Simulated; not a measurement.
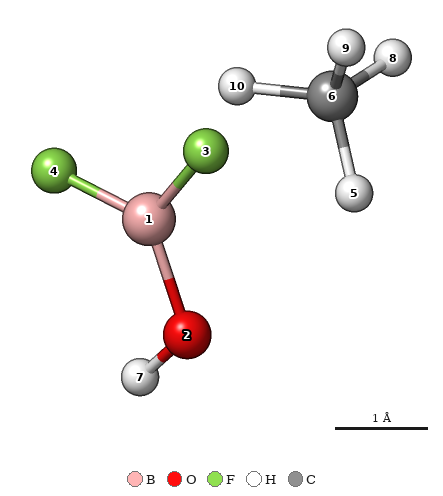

Figure 1. The starting structure (ball-and-stick view, seen at a tilt; atoms are numbered from 1 in the order of the input). Bond lengths as drawn: B–F 1.32 to 1.33 Å, B–O 1.35 Å, C–H 1.09 Å and H–O 0.96 Å.

Nudged elastic band of CH5BF2O

CH5BF2O, computed with RKS BHLYP-D4/def2-SVPD.

Figures and captions count atoms from 1; the log counts them from 0 in places.

The program's output
```
Functional definition: BHLYP
  name "BHLYP"
  cite "Becke, J. Chem. Phys. 98, 1372 (1993) doi:10.1063/1.464304"
  cite "Becke, Phys. Rev. A 38, 3098 (1988) doi:10.1103/PhysRevA.38.3098"
  cite "Lee, Yang & Parr, Phys. Rev. B 37, 785 (1988) doi:10.1103/PhysRevB.37.785"
  parameter a = 0.5
  exchange = (1 - a)*b88_x + a*exact_x
  correlation = lyp_c
1302 factors; their error is unknown
mean field evaluation 1: about -9263.7384 eV, gradient 5.9e1 eV
mean field evaluation 2: about -9264.1372 eV, gradient 5.9e1 eV
mean field evaluation 4: about -9270.0065 eV, gradient 1.5e0 eV
mean field evaluation 8: about -9270.1264 eV, gradient 2.9e-2 eV
mean field -9270.12643843 eV, -340.6708630950 hartree, gradient 2.0e-5 eV, S^2 0.000000; 0 other end points of the search recorded, 0 dependent functions left out
the calculation of the forces begins
reference -9270.12662636 eV, -340.6708700014 hartree; 21, 21 occupied and 128, 128 virtual orbitals, 1302 factors
1302 factors; their error is unknown
mean field evaluation 16: about -9262.9137 eV, gradient 5.8e1 eV
mean field evaluation 32: about -9269.0418 eV, gradient 3.4e-5 eV
mean field -9269.04179416 eV, -340.6310031530 hartree, gradient 3.4e-5 eV, S^2 0.000000; 0 other end points of the search recorded, 0 dependent functions left out
[... from here on the field's lines of each further geometry are left out, up to the last ...]
WARN: NEB end point (image 0): max|allowed force component| = 6.521e-1 eV/Å (the criterion of neb.relax_end_points is 1.000e-2). That is over neb.f_tol: it is no minimum, so the barrier can be far off. Relax it first
WARN: NEB end point (image 6): max|allowed force component| = 4.068e-1 eV/Å (the criterion of neb.relax_end_points is 1.000e-2). That is over neb.f_tol: it is no minimum, so the barrier can be far off. Relax it first
NEB iter   1: max|band force component| = 5.775e0 eV/Å  barrier→ = 7.6620 eV  barrier← = 6.5992 eV  Δτ_max = 0.2000 Å  (209 SCF iters)
NEB iter   2: max|band force component| = 4.818e0 eV/Å  barrier→ = 6.1256 eV  barrier← = 5.0627 eV  Δτ_max = 0.2000 Å  (188 SCF iters)
NEB iter   3: max|band force component| = 7.024e0 eV/Å  barrier→ = 4.8306 eV  barrier← = 3.7678 eV  Δτ_max = 0.1014 Å  (186 SCF iters)
NEB iter   4: max|band force component| = 2.330e0 eV/Å  barrier→ = 4.2859 eV  barrier← = 3.2231 eV  Δτ_max = 0.2000 Å  (164 SCF iters)
NEB iter   5: max|band force component| = 3.903e0 eV/Å  barrier→ = 3.4819 eV  barrier← = 2.4190 eV  Δτ_max = 0.1020 Å  (172 SCF iters)
NEB iter   6: max|band force component| = 1.355e0 eV/Å  barrier→ = 3.1634 eV  barrier← = 2.1005 eV  Δτ_max = 0.2000 Å  (163 SCF iters)
NEB iter   7: max|band force component| = 9.516e-1 eV/Å  barrier→ = 2.6384 eV  barrier← = 1.5755 eV  Δτ_max = 0.2000 Å  (161 SCF iters)
NEB iter   8: max|band force component| = 9.112e-1 eV/Å  barrier→ = 2.3100 eV  barrier← = 1.2472 eV  Δτ_max = 0.1916 Å  (166 SCF iters)
NEB iter   9: max|band force component| = 1.087e0 eV/Å  barrier→ = 2.0273 eV  barrier← = 0.9644 eV  Δτ_max = 0.1000 Å  (159 SCF iters)
NEB iter  10: max|band force component| = 6.005e-1 eV/Å  barrier→ = 2.0692 eV  barrier← = 1.0063 eV  Δτ_max = 0.1019 Å  (156 SCF iters)
NEB iter  11: max|band force component| = 2.127e0 eV/Å  barrier→ = 1.9843 eV  barrier← = 0.9214 eV  Δτ_max = 0.0508 Å  (162 SCF iters)
NEB iter  12: max|band force component| = 8.669e-1 eV/Å  barrier→ = 1.9320 eV  barrier← = 0.8692 eV  Δτ_max = 0.1005 Å  (154 SCF iters)
NEB iter  13: max|band force component| = 5.865e-1 eV/Å  barrier→ = 2.0334 eV  barrier← = 0.9705 eV  Δτ_max = 0.0974 Å  (153 SCF iters)
NEB iter  14: max|band force component| = 1.488e-1 eV/Å  barrier→ = 2.0215 eV  barrier← = 0.9586 eV  Δτ_max = 0.0506 Å  (158 SCF iters)
NEB iter  15: max|band force component| = 5.741e-2 eV/Å  barrier→ = 2.0426 eV  barrier← = 0.9797 eV  Δτ_max = 0.0177 Å  (159 SCF iters)
the calculation of the forces begins
reference -9267.91816514 eV, -340.5897105483 hartree; 21, 21 occupied and 128, 128 virtual orbitals, 1302 factors
these checks for a lower state are left out or cut short: stability, starts, cluster_reference, orbital_swaps, neighbouring_geometries, increment
1302 factors; their error is unknown
mean field -9267.84652745 eV, -340.5870779117 hartree, gradient 1.2e-6 eV, S^2 0.000000; 0 other end points of the search recorded, 0 dependent functions left out
the calculation of the forces begins
reference -9267.84670454 eV, -340.5870844199 hartree; 21, 21 occupied and 128, 128 virtual orbitals, 1302 factors
NEB iter  16: max|band force component| = 3.620e-2 eV/Å  barrier→ = 2.0598 eV  barrier← = 0.9969 eV  highest movable image's point: of a kind that is not told: the force calls were inconclusive, a negative curvature could not be distinguished from the path's own, the only one lies far off the path, or fixed occupations may fill a level only in part  Δτ_max = 0.0000 Å  (729 SCF iters)
```

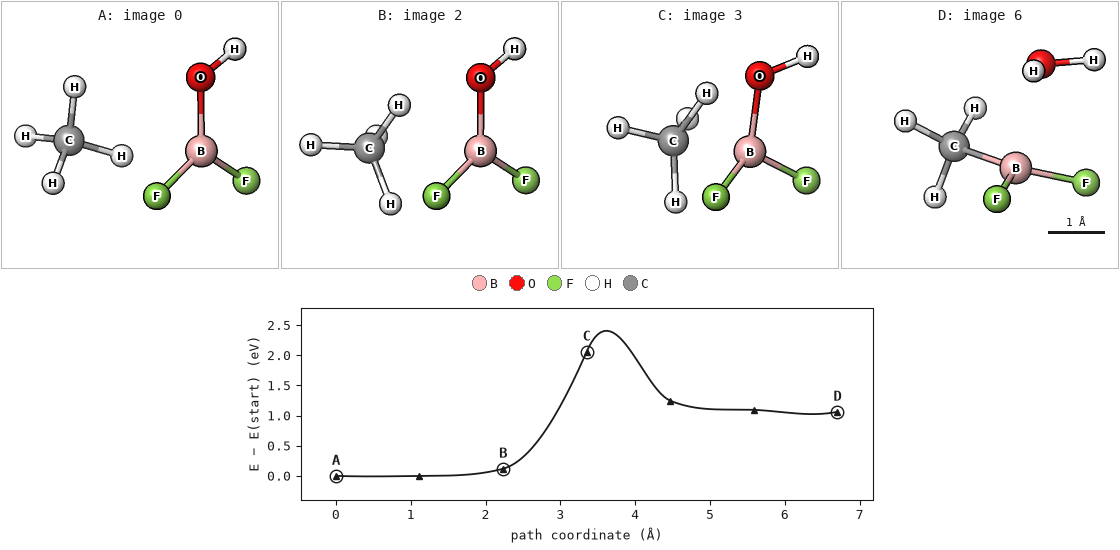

Figure 2. Images of the last band (counted from 0; ball-and-stick, seen at a tilt) above the energy along the path; the line is a cubic interpolation that uses the forces. The highest image is number 3, 2.060 eV above the start and 0.997 eV above the end; the end lies 1.063 eV above the start. The path is 6.70 Å long. The band converged in 16 iterations. The end points carry forces over 0.1 eV/Å, so they aren't fully relaxed minima and the barriers are approximate.

```
Total energy: -9268.19580209 eV, -340.5999135180 hartree
Atom 0 at    -0.331997     0.216008    -0.763103 Å, force     0.381000     0.805422    -1.040503 eV/Å
Atom 1 at     0.929609     0.826697    -1.061414 Å, force    -0.353880     0.311361    -0.918733 eV/Å
Atom 2 at    -0.655909    -0.842550    -1.513307 Å, force     0.038774    -0.023714     0.061110 eV/Å
Atom 3 at    -1.326756     1.064092    -0.433349 Å, force    -0.028536     0.004692    -0.039383 eV/Å
Atom 4 at     0.715583     0.119759     0.301006 Å, force    -1.642652    -1.492233     0.912846 eV/Å
Atom 5 at     0.030686    -0.627552     0.927835 Å, force     0.720217     0.073873     0.485858 eV/Å
Atom 6 at     0.885082     1.774946    -1.043894 Å, force     0.020961     0.237238    -0.134173 eV/Å
Atom 7 at     0.075470    -0.030197     1.826527 Å, force     0.196548    -0.281512     0.743698 eV/Å
Atom 8 at     0.679234    -1.491544     0.884238 Å, force     0.233606    -0.277683     0.569035 eV/Å
Atom 9 at    -1.001003    -1.009559     0.875461 Å, force     0.433961     0.642556    -0.639755 eV/Å
Dipole moment:     0.231030     0.114540     0.543422 e Å
```

The last band as extended XYZ (Å, eV, eV/Å)
```
10
Properties=species:S:1:pos:R:3:forces:R:3 image=0 energy=-9270.25542
B    -0.4267    0.1308   -1.6099    0.2524   0.1179  -0.0698
O     0.4545    1.1415   -1.7233   -0.6521  -0.0408   0.2058
F    -0.0447   -1.0971   -1.8957   -0.1232   0.2486   0.0887
F    -1.6839    0.3267   -1.2308    0.3148  -0.0395  -0.0750
H     1.0196    0.2314    1.1773    0.0014   0.0030  -0.0053
C     0.3226   -0.4988    1.5890   -0.0016   0.0012  -0.0071
H     0.0841    1.9972   -1.4944    0.2170  -0.2939  -0.1083
H     0.5783   -0.6920    2.6303   -0.0029   0.0026  -0.0151
H     0.3915   -1.4273    1.0223    0.0006  -0.0029  -0.0078
H    -0.6954   -0.1123    1.5351   -0.0065   0.0039  -0.0061
10
Properties=species:S:1:pos:R:3:forces:R:3 image=1 energy=-9270.25711
B    -0.4792    0.2520   -1.5036    0.0190   0.0098  -0.0059
O     0.5851    1.0219   -1.7344    0.0144   0.0120  -0.0078
F    -0.4134   -1.0368   -1.7405   -0.0218  -0.0103   0.0035
F    -1.6186    0.7467   -1.0502   -0.0027  -0.0125  -0.0078
H     0.7615    0.2704    1.0336    0.0071   0.0076   0.0010
C     0.2906   -0.5870    1.5143   -0.0084  -0.0116  -0.0010
H     0.4689    1.9490   -1.5506   -0.0119   0.0035   0.0011
H     0.3731   -0.4770    2.5945    0.0034  -0.0042   0.0132
H     0.7950   -1.4990    1.1974   -0.0029  -0.0006  -0.0014
H    -0.7630   -0.6399    1.2396    0.0038   0.0063   0.0051
10
Properties=species:S:1:pos:R:3:forces:R:3 image=2 energy=-9270.13667
B    -0.4590    0.3461   -1.2649   -0.0476   0.0719  -0.2285
O     0.7073    0.9436   -1.5312   -0.0578   0.0446  -0.1437
F    -0.6529   -0.9000   -1.6300   -0.0065   0.0256  -0.0588
F    -1.4582    0.9923   -0.6882   -0.0324   0.0298  -0.0557
H     0.7022    0.0161    0.5663   -0.0092  -0.0780   0.1144
C     0.2125   -0.6496    1.2733    0.0751  -0.0141   0.0949
H     0.7654    1.8499   -1.2457    0.0109   0.0393  -0.0302
H     0.1510   -0.1291    2.2253    0.0163  -0.0880   0.1592
H     0.8216   -1.5470    1.3481    0.0102  -0.0643   0.1492
H    -0.7898   -0.9223    0.9471    0.0411   0.0334  -0.0006
10
Properties=species:S:1:pos:R:3:forces:R:3 image=3 energy=-9268.19563
B    -0.3320    0.2160   -0.7631    0.3810   0.8054  -1.0405
O     0.9296    0.8267   -1.0614   -0.3539   0.3114  -0.9187
F    -0.6559   -0.8426   -1.5133    0.0388  -0.0237   0.0611
F    -1.3268    1.0641   -0.4333   -0.0285   0.0047  -0.0394
H     0.7156    0.1198    0.3010   -1.6427  -1.4922   0.9128
C     0.0307   -0.6276    0.9278    0.7202   0.0739   0.4859
H     0.8851    1.7749   -1.0439    0.0210   0.2372  -0.1342
H     0.0755   -0.0302    1.8265    0.1965  -0.2815   0.7437
H     0.6792   -1.4915    0.8842    0.2336  -0.2777   0.5690
H    -1.0010   -1.0096    0.8755    0.4340   0.6426  -0.6398
10
Properties=species:S:1:pos:R:3:forces:R:3 image=4 energy=-9269.00715
B    -0.4951    0.0292   -0.5468   -0.1344  -0.1457   0.1518
O     1.0268    0.8460   -0.7581    0.0399  -0.0400   0.1304
F    -0.6243   -0.6820   -1.6836   -0.0148   0.0314  -0.0653
F    -1.3339    1.1047   -0.4675    0.0076   0.0101  -0.0504
H     1.3607    0.6649    0.1218    0.4155   0.3510  -0.1367
C    -0.2288   -0.7749    0.7973   -0.1394  -0.0379  -0.0478
H     0.8959    1.7911   -0.8562   -0.0001  -0.0479   0.0212
H    -0.0441   -0.1414    1.6741   -0.0374   0.0104  -0.0975
H     0.5830   -1.5050    0.7138   -0.0560   0.0228  -0.0506
H    -1.1402   -1.3323    1.0052   -0.0809  -0.1542   0.1449
10
Properties=species:S:1:pos:R:3:forces:R:3 image=5 energy=-9269.15990
B    -0.5835    0.0258   -0.4256   -0.0043   0.0232  -0.0197
O     1.1669    0.9130   -0.5511    0.0288  -0.0009   0.0093
F    -0.6015   -0.4107   -1.6942   -0.0046   0.0028   0.0243
F    -1.3175    1.1384   -0.2216   -0.0066  -0.0256   0.0111
H     1.3833    1.4017    0.2401    0.0023   0.0440  -0.0048
C    -0.3280   -0.9623    0.7599   -0.0154  -0.0098  -0.0018
H     1.1327    1.5397   -1.2723    0.0140  -0.0096  -0.0182
H    -0.1219   -0.4353    1.6945   -0.0021  -0.0092   0.0009
H     0.4957   -1.6454    0.5479   -0.0068  -0.0054  -0.0079
H    -1.2263   -1.5649    0.9225   -0.0052  -0.0094   0.0068
10
Properties=species:S:1:pos:R:3:forces:R:3 image=6 energy=-9269.19255
B    -0.5655    0.0946   -0.3824   -0.1281  -0.0821   0.0088
O     1.2982    0.9842   -0.2275   -0.0604   0.4068  -0.4042
F    -0.4427   -0.2062   -1.6891    0.0152   0.1080   0.2057
F    -1.2549    1.2241   -0.1331    0.1618  -0.1501  -0.0748
H     1.0953    1.9116   -0.0651    0.1128  -0.3597  -0.0153
C    -0.4514   -1.0227    0.7044   -0.0306   0.0288  -0.0424
H     1.6464    0.9409   -1.1244   -0.0860  -0.0093   0.3672
H    -0.2865   -0.6082    1.7001    0.0021   0.0196  -0.0159
H     0.3496   -1.7291    0.4808    0.0027   0.0186  -0.0168
H    -1.3885   -1.5891    0.7362    0.0105   0.0194  -0.0124
```

The run was set up as follows.

Input file
```yaml
crystal:
  periodic: [false, false, false]
  atoms:
    - {symbol: B, position_ang: [-0.426658, 0.130823, -1.609900]}
    - {symbol: O, position_ang: [0.454513, 1.141532, -1.723311]}
    - {symbol: F, position_ang: [-0.044730, -1.097132, -1.895680]}
    - {symbol: F, position_ang: [-1.683920, 0.326739, -1.230807]}
    - {symbol: H, position_ang: [1.019641, 0.231408, 1.177316]}
    - {symbol: C, position_ang: [0.322622, -0.498831, 1.589003]}
    - {symbol: H, position_ang: [0.084070, 1.997158, -1.494406]}
    - {symbol: H, position_ang: [0.578336, -0.692002, 2.630339]}
    - {symbol: H, position_ang: [0.391501, -1.427287, 1.022346]}
    - {symbol: H, position_ang: [-0.695376, -0.112306, 1.535100]}
basis:
  gaussian: {orbitals: def2-SVPD}
hamiltonian: {xc: {name: BHLYP}, dispersion: d4}
neb:
  images: 5
  climbing: false
  max_iterations: 25
  initial_path: linear
  final_atoms:
    - {symbol: B, position_ang: [-0.585673, -0.160390, -0.325828]}
    - {symbol: O, position_ang: [0.972574, 1.170607, -0.624171]}
    - {symbol: F, position_ang: [-0.441642, -0.776695, -1.514388]}
    - {symbol: F, position_ang: [-1.543852, 0.785428, -0.301222]}
    - {symbol: H, position_ang: [0.533409, 2.025453, -0.686461]}
    - {symbol: C, position_ang: [-0.127460, -0.861692, 0.993554]}
    - {symbol: H, position_ang: [1.281082, 0.964398, -1.512885]}
    - {symbol: H, position_ang: [-0.038824, -0.156193, 1.821146]}
    - {symbol: H, position_ang: [0.824520, -1.380433, 0.870567]}
    - {symbol: H, position_ang: [-0.874134, -1.610387, 1.279686]}
```

Launched with:
```bash
dft run in.yaml --threads 4 --pin off --events-out ev --progress --plain --max-ram 9574MiB
```

Summary

| quantity | value |
| --- | --- |
| outcome | converged |
| highest image above the start | 2.060 eV |
| highest image above the end | 0.997 eV |
| dipole moment (one image of the band) | 2.89 D |
| hardware | 4 threads of Arm Neoverse V1, 23 GiB of memory available, shared host |
| wall time | 3.4 min (CPU time 13 min) |
| peak memory | 0.46 GiB |
